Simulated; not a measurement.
# In6TeO12 (R-3): O_i (6-fold void), q = −1

Wanted: the geometry of O_i (6-fold void) at charge −1 in In6TeO12 (R-3), and the states that it brings. We take a cell of 57 host atoms with 1 O put in.

Program: an electronic-structure code. Level of theory: plane-wave PAW DFT, LDA and r2SCAN; relaxation and single points of a defect supercell at fixed charge in a uniform background. Results are calculated unless marked as measured.

**1. Set-up**

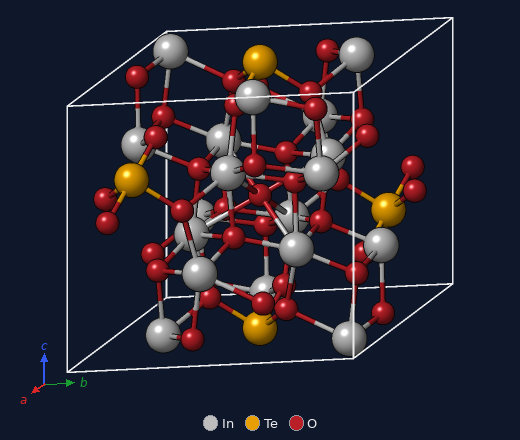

The cell as given, slightly off an axis (indium light grey, tellurium orange, oxygen red). Some periodic images of atoms are drawn too.

The cell holds 58 atoms: 18 In, 3 Te and 37 O. Its edges and angles: a = 9.389 Å, b = 9.389 Å, c = 8.938 Å, α = 90.0°, β = 90.0°, γ = 120.0°. It derives from In6TeO12 (space group R-3). Nearest the centre at fractional (0.000, 1.000, 0.500): O58 at 0.00 Å, O39 at 2.18 Å, O49 at 2.18 Å, O40 at 2.18 Å, O36 at 2.18 Å, O55 at 2.18 Å, O33 at 2.18 Å, In13 at 2.56 Å. The cell carries charge −1.

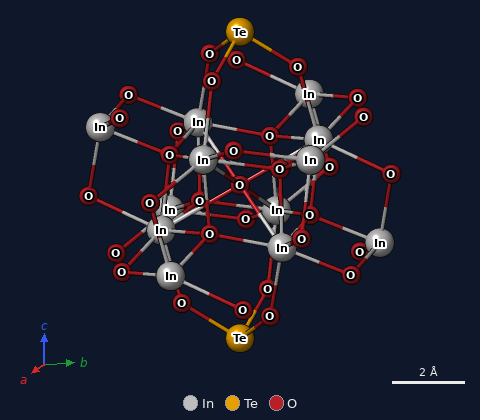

The atoms within 5 Å of the centre.

Known beforehand: the electronic dielectric constant, (4.84, 4.84, 4.75), and the static one, (15.58, 15.58, 14.15), computed on the host (DFPT, LDA).

The cell's shortest repeat is 8.9 Å.

The run is spin-polarised, with the moment locked to 1 μB.

**2. Geometry, LDA**

Each atom starts 0.05 Å or so off its site in a random direction: a symmetric start keeps its symmetry, and would miss off-centre moves and Jahn–Teller distortions. Forces are taken at the zone centre alone. The cell holds 1 electron more than the neutral one, with a uniform background that keeps it neutral on the whole. The electron count is odd, so at least one spin is unpaired; this run locks the moment at 1 μB.

The input, qm1_M1.relax/input.yaml:

```yaml
crystal:
  lattice:
    - [9.38912535, 0.0, 0.0]
    - [-4.69456267, 8.13122107, 0.0]
    - [0.0, 0.0, 8.93815387]
  atoms:
    - { symbol: In, position: [0.08186484, 0.45211137, 0.31128852] }
    - { symbol: In, position: [0.41519817, 0.11877803, 0.97795518] }
    - { symbol: In, position: [0.7485315, 0.7854447, 0.64462185] }
    - { symbol: In, position: [0.2514685, 0.2145553, 0.35537815] }
    - { symbol: In, position: [0.58480183, 0.88122197, 0.02204482] }
    - { symbol: In, position: [0.91813516, 0.54788863, 0.68871148] }
    - { symbol: In, position: [0.29642014, 0.41519817, 0.02204482] }
    - { symbol: In, position: [0.62975347, 0.08186484, 0.68871148] }
    - { symbol: In, position: [0.9630868, 0.7485315, 0.35537815] }
    - { symbol: In, position: [0.0369132, 0.2514685, 0.64462185] }
    - { symbol: In, position: [0.37024653, 0.91813516, 0.31128852] }
    - { symbol: In, position: [0.70357986, 0.58480183, 0.97795518] }
    - { symbol: In, position: [0.2145553, 0.9630868, 0.64462185] }
    - { symbol: In, position: [0.54788863, 0.62975347, 0.31128852] }
    - { symbol: In, position: [0.88122197, 0.29642014, 0.97795518] }
    - { symbol: In, position: [0.11877803, 0.70357986, 0.02204482] }
    - { symbol: In, position: [0.45211137, 0.37024653, 0.68871148] }
    - { symbol: In, position: [0.7854447, 0.0369132, 0.35537815] }
    - { symbol: Te, position: [0.0, 0.0, 0.0] }
    - { symbol: Te, position: [0.33333333, 0.66666667, 0.66666667] }
    - { symbol: Te, position: [0.66666667, 0.33333333, 0.33333333] }
    - { symbol: O, position: [0.30300262, 0.47972085, 0.78256286] }
    - { symbol: O, position: [0.63633595, 0.14638752, 0.44922953] }
    - { symbol: O, position: [0.96966929, 0.81305419, 0.1158962] }
    - { symbol: O, position: [0.14638752, 0.51005157, 0.55077047] }
    - { symbol: O, position: [0.47972085, 0.17671823, 0.21743714] }
    - { symbol: O, position: [0.81305419, 0.8433849, 0.8841038] }
    - { symbol: O, position: [0.17671823, 0.69699738, 0.78256286] }
    - { symbol: O, position: [0.51005157, 0.36366405, 0.44922953] }
    - { symbol: O, position: [0.8433849, 0.03033071, 0.1158962] }
    - { symbol: O, position: [0.31028737, 0.44558428, 0.27001984] }
    - { symbol: O, position: [0.6436207, 0.11225095, 0.93668651] }
    - { symbol: O, position: [0.97695404, 0.77891761, 0.60335318] }
    - { symbol: O, position: [0.11225095, 0.46863024, 0.06331349] }
    - { symbol: O, position: [0.44558428, 0.13529691, 0.72998016] }
    - { symbol: O, position: [0.77891761, 0.80196357, 0.39664682] }
    - { symbol: O, position: [0.13529691, 0.68971263, 0.27001984] }
    - { symbol: O, position: [0.46863024, 0.3563793, 0.93668651] }
    - { symbol: O, position: [0.80196357, 0.02304596, 0.60335318] }
    - { symbol: O, position: [0.22108239, 0.19803643, 0.60335318] }
    - { symbol: O, position: [0.55441572, 0.86470309, 0.27001984] }
    - { symbol: O, position: [0.88774905, 0.53136976, 0.93668651] }
    - { symbol: O, position: [0.18694581, 0.1566151, 0.1158962] }
    - { symbol: O, position: [0.52027915, 0.82328177, 0.78256286] }
    - { symbol: O, position: [0.85361248, 0.48994843, 0.44922953] }
    - { symbol: O, position: [0.1566151, 0.96966929, 0.8841038] }
    - { symbol: O, position: [0.48994843, 0.63633595, 0.55077047] }
    - { symbol: O, position: [0.82328177, 0.30300262, 0.21743714] }
    - { symbol: O, position: [0.19803643, 0.97695404, 0.39664682] }
    - { symbol: O, position: [0.53136976, 0.6436207, 0.06331349] }
    - { symbol: O, position: [0.86470309, 0.31028737, 0.72998016] }
    - { symbol: O, position: [0.03033071, 0.18694581, 0.8841038] }
    - { symbol: O, position: [0.36366405, 0.85361248, 0.55077047] }
    - { symbol: O, position: [0.69699738, 0.52027915, 0.21743714] }
    - { symbol: O, position: [0.02304596, 0.22108239, 0.39664682] }
    - { symbol: O, position: [0.3563793, 0.88774905, 0.06331349] }
    - { symbol: O, position: [0.68971263, 0.55441572, 0.72998016] }
    - { symbol: O, position: [0.0, 1.0, 0.5] }
  host:
    repeats: [1, 1, 1]
    atoms:
      - { symbol: In, position: [0.08186484, 0.45211137, 0.31128852] }
      - { symbol: In, position: [0.41519817, 0.11877803, 0.97795518] }
      # ... 55 more atoms of the perfect host
total_charge: -1
basis:
  ecutwfc: 420
  xc_grid: 2
hamiltonian:
  xc: lda
kpoints:
  mp_grid: { grid: [1, 1, 1] }
magnetization:
  spin_polarized: true
  initial_magnetization: 1
  spin_locking: { lock_magnetization: hard }
scf:
  occupations: { method: fixed }
  max_iter: 80
output:
  forces: true
  charged_corrections:
    epsilon: [4.84, 4.84, 4.75]
    static_epsilon: [15.58, 15.58, 14.15]
    defect_position: [0.0, 1.0, 0.5]
relax:
  f_tol: 0.02
  max_steps: 80
  random_displacement: { amplitude: 0.05, seed: 9543 }
checkpoint:
  write: "../qm1_M1.relax.run"
  compress: false
  write_wavefunctions: true
  write_every: 100000
```

Command:

```sh
$ dft run input.yaml --threads 4 --pin off --max-ram 6594MiB --backend cpu --events-out ev --progress --plain --runs-dir out
```

Numbers of over 12 decimals in the logs are rounded to 6 here.

The program printed:

```text
[... repeated set-up lines and file paths are left out, and long positions are rounded to six places ...]
Engine: dft, aarch64-unknown-linux-gnu
Pseudopotentials: kind: paw
Pseudopotential: In, paw, valence charge 13, recommended cutoff 420 eV (normal), In.paw
Pseudopotential: Te, paw, valence charge 16, recommended cutoff 420 eV (normal), Te.paw
Pseudopotential: O, paw, valence charge 6, recommended cutoff 420 eV (normal), O.paw
Functional definition: SPW92
  exchange = slater_x
  correlation = pw_c
Crystal: 58 atoms, lattice volume = 682.384 Å³
Basis set: ecut = 420 eV, 13385 PW (Γ), exchange–correlation on 128×128×120 points (8 copies of the dense FFT grid, shifted against one another)
Bands: 311, of which v1, the nominal top of the filled ones, is band 253 counted from 1 (252 counted from 0)
Symmetry: 1 space group operations
k-points: 1
Non-local potential: In, projectors of the file, l = 0: 2, l = 1: 2, l = 2: 2, l = 3: 2
Non-local potential: Te, projectors of the file, l = 0: 2, l = 1: 2, l = 2: 2, l = 3: 2
Non-local potential: O, projectors of the file, l = 0: 2, l = 1: 2, l = 2: 1
PAW form: soft (Blöchl's): semilocal exchange-correlation on the pseudo side does not see the compensation charge
PAW frozen core: In, regenerated for the run's functional, and the local potential with it (the file was generated under x = pbe(κ = 0.804, μ = 0.219515), c = pbe(β = 0.066725))
PAW frozen core: Te, regenerated for the run's functional, and the local potential with it (the file was generated under x = pbe(κ = 0.804, μ = 0.219515), c = pbe(β = 0.066725))
PAW frozen core: O, regenerated for the run's functional, and the local potential with it (the file was generated under x = pbe(κ = 0.804, μ = 0.219515), c = pbe(β = 0.066725))
PAW one-centre angular grid: In, 590 points (default); XC on 64 Gauss nodes
PAW one-centre angular grid: Te, 590 points (default); XC on 64 Gauss nodes
PAW one-centre angular grid: O, 110 points (default); XC on 64 Gauss nodes
Initial density: superposition of atomic densities (chi_scale 0.1, normalization cell, long waves kept (reshape's long-wave potential 0.28 eV rms))
Starting moments: Σ|m| = 1 μB on 58 of 58 sites
Initial wavefunctions: pseudopotential atomic-orbital guess
Functional: x = slater, c = lda
SCF iter   1: F=—  HF=-139246.214982 eV  |F-HF|=—  |Δ(HF+E_count)|=         —  Δρ=4.65e-2 (↑3.86e-2 ↓4.65e-2)  dr2=5.77e1  dr2_m=7.18e-1  M=1.000 μB ∫|m|=1.066 μB  β_m=0.30  ethr=3.10e-3  ⟨swp⟩=5.0  Hψ=2100  notcnv=0  defer=110
preconditioner: auto → Resta (q_TF=auto, 2.595 Å⁻¹)  ε∞=4.4  [insulator: Δε(μ)=0.098 eV  Ē_g=16.722 eV  n_scr=198 (ndim 8)  ℏωp=31.0 eV  f_vac=0.000  ε∞_Penn≈4.4]
[...]
Per-site moments (μB) at R_I (Å): [(-0.00207143, 0.844782), (-0.0056049, 0.849426), (-0.00654177, 0.857308), [... 55 left out ...]
Free energy (F): -139234.202152 eV
Harris-Foulkes:  -139234.202158 eV  (|F-HF|=6.52e-6)
Internal energy: -139234.202152 eV  (E = F + TS)
E sigma→0 (E₀):  -139234.202152 eV
Fermi energy:    10.784700 (↑ 9.700165, ↓ 10.784700) eV
--- Per-component energies (eV) ---
  E_band       = -364.855030
  E_kinetic    = 11490.776803
  E_local      = -31879.741386  (includes V_loc(G=0)·N_el)
  E_nonlocal   = 7686.581894
  E_hartree    = 13039.928597
  E_xc         = -6887.457819
  E_vxc        = -5580.019137  (∫ρ·V_xc dr)
  E_paw        = -91381.303299  (= ΣΔE_a)
  E_vpaw       = -8162.433669  (= ΣTr[D̂ρ^β])
  E_aug_tail   = 0.091729  (compensation charges beyond the density's cutoff)
  E_ewald      = -41313.822405
  E_core_change = 10.743734  (= ΣΔE_core)
  E_smearing   = -0.000000  (= −TS)
  E_closure    = -0.000000  (closes the sum)
  E_deformation_potential = -18.298923  (in the stress; not in F)
  Σ components = -139234.202152   (vs F -139234.202152, Δ=0.00e0)
--- Forces (eV/Å), atoms counted from 1 ---
  atom   1  In     0.10911818    -0.26063890     0.40263261
  atom   2  In     0.23575546     0.06703309     0.11840977
  atom   3  In     0.27354517     0.35351074    -0.10096105
  [... 9 atoms left out ...]
  atom  13  In    -0.23630115    -0.16352125    -0.34526510
  [... 4 atoms left out ...]
  atom  18  In     0.68599860     0.19167370     0.18893440
  [... 14 atoms left out ...]
  atom  33  O      0.17202985    -0.10691922     0.02894341
  [... 2 atoms left out ...]
  atom  36  O      0.06092276    -0.23707810     0.10654244
  [... 2 atoms left out ...]
  atom  39  O     -0.37153304    -0.43477419     0.04545738
  atom  40  O     -0.28862362     0.09105848    -0.12720352
  [... 8 atoms left out ...]
  atom  49  O     -0.05624736     0.27453874     0.32467633
  [... 5 atoms left out ...]
  atom  55  O     -0.26434302     0.04870875    -0.11605587
  [... 2 atoms left out ...]
  atom  58  O      0.16837611    -0.10595108     0.05155422
  max |Σ_I F_I| component: 6.64e-4 eV/Å
--- Charged-cell corrections in eV (Makov–Payne, q = -1.000 e, ε = [15.580, 15.580, 14.150]) ---
  F (periodic)     = -139234.202152  (uncorrected; the corrections below are reported, never added to it)
  E_corr1          = +0.154780  (monopole, q²α_M/2ε̄L, of the cell on which ε is isotropic)
  F Makov-Payne    = -139234.047372  (F + E_corr1; no measured alignment; for a localised charge, not one spread in a band: unchecked)
  no potential alignment in this run, which stands beside a crystal: run the host's input off dft write-host-input, and read the two finished runs by dft place-levels (neither reads a slab, a wire or a sheet, whose cell leaves a vacuum)
--- Band table (eV) ---
  k-point 0 ↑: bands = ["-28.0488", "-28.0429", "-27.9827", "-27.9765", [... 303 left out ...] "19.8666", "19.9245", "20.0199", "20.2388"]
  k-point 0 ↓: bands = ["-28.0573", "-28.0517", "-27.9899", "-27.9839", [... 303 left out ...] "19.8594", "19.9171", "20.0188", "20.2286"]
End of that report.
Error: did not converge after 80 iterations: dr2 = 1.75e0 (threshold 3.31e-5), under the density mixer `msr1`, which `scf.mixing.algorithm: auto` chose by the deck's other keys (type `scf.mixing.algorithm: msr1` to keep it); [...]
[key lines of the parts left out:]
Magnetization: 1.0000 μB (253.0000 up, 252.0000 down)
```

Wall time 82 s (4 threads of Arm Neoverse V2, shared host); peak memory 1.3 GiB.

No converged result was reached; the numbers in the log don't describe the system.

The program's message: “Error: did not converge after 80 iterations: dr2 = 1.75e0 (threshold 3.31e-5), under the density mixer `msr1`, which `scf.mixing.algorithm: auto` chose by the deck's other keys (type `scf.mixing.algor …”

[end of part 1 of 3]

[Logs are printed without paths, hosts, clocks, repeated set-up lines and the standing remarks that a program may print on its own settings, such as how far it seeks lower states.]

[Hosts, paths, dates, database ids (printed as entryN), source tags and the programs' standing remarks are cut or masked in the printed files.]

[A defect's name tells the site on which it was built; relaxed atoms can leave that site.]

[For some hosts the program warned that the k-mesh of the response run may be too coarse for force constants and the static dielectric constant; such warnings are not shown here.]
